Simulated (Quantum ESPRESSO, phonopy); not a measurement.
# Ru: highest at Gamma without the LO-TO term against volume, fitted and tested on a withheld row

System: Ru, 2 Ru in the cell, space group P6_3/mmc. From the study “Ru (P6_3/mmc): phonons against volume”.

Method: DFT PBEsol, scalar-relativistic, plane waves, GBRV ultrasoft pseudopotentials (Quantum ESPRESSO 7.5). Settings shared by all rows: cutoff 40 Ry. The q-mesh is coarse, and the expansion can converge slowly with it.

Computed values, one withheld:

```
volume (Å³/atom)  highest at Gamma without the LO-TO term (cm⁻¹)
          12.899                                          290.11
          13.098                                          279.17
          13.298                                               ?
          13.497                                          257.99
          13.697                                          247.71
          13.963                                          234.31
```

**Question.** Fit the rows given and predict the highest at Gamma without the LO-TO term at volume = 13.298 Å³/atom.

**Law.** A mode with a constant Grüneisen parameter γ obeys ln ω = const − γ ln V, a straight line in u = ln(V/13.497). In symbols, ln ω = c0 + c1 u, with highest at Gamma without the LO-TO term in cm⁻¹.

**Fit.** Least squares on 5 rows: the means are -0.0053346 for u and 5.56478 for ln ω; the sums about the means are Sxx = 0.00418046 and Sxy = -0.0112371. So c1 = Sxy/Sxx = -2.688 and c0 = 5.56478 − c1 × (-0.0053346) = 5.5504.

```
volume (Å³/atom)          u    ln ω  computed      fit  computed − fit
          12.899  -0.045318  5.6703    290.11  290.678          -0.568
          13.098  -0.030008  5.6318    279.17  278.958           0.212
          13.497          0  5.5529    257.99  257.340           0.650
          13.697   0.014709  5.5123    247.71  247.364           0.346
          13.963   0.033944  5.4566    234.31  234.900          -0.590
```

The slope gives γ = −c1 = 2.69: the frequency falls as the cell expands.

**Prediction.** At volume = 13.298 Å³/atom, u = -0.014854, the fit gives ln ω = 5.5903, so the law predicts 267.823 cm⁻¹. The computed value is 266.82 cm⁻¹, 1.003 below the prediction (0.4 % of it). The row lies between fitted rows, so this is an interpolation.

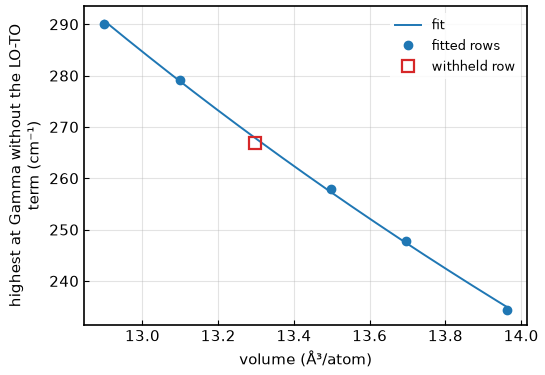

The rows, the fitted law and the withheld row.

Measured cost of this study's runs, whether or not they are used above (Quantum ESPRESSO's pw.x, PBEsol, Ru, cutoff 40 Ry), all on 8 MPI ranks of Intel Xeon 6975P-C (Granite Rapids), shared host:

| run | atoms | k-mesh | supercell | runs | wall time |
| --- | --- | --- | --- | --- | --- |
| SCF | 2 | 9×9×4 | – | 1 | 3.2 s |
| cell relaxation | 2 | 15×15×8 | – | 1 | 24 s |
| SCF | 2 | 16×16×8 | – | 6 | 5.4 to 6.8 s each |
| SCF | 16 in the unit cell | 7×7×4 | 2×2×2 | 6 | 8.5 to 10 min each |
| cell relaxation | 2 | 16×16×8 | – | 5 | 12 to 20 s each |

[Logs are printed without paths, hosts, clocks, repeated set-up lines and the standing remarks that a program may print on its own settings, such as how far it seeks lower states.]

[Hosts, paths, dates, database ids (printed as entryN), source tags and the programs' standing remarks are cut or masked in the printed files.]

[A step with changed settings may run another functional than the one named; its input shows which.]
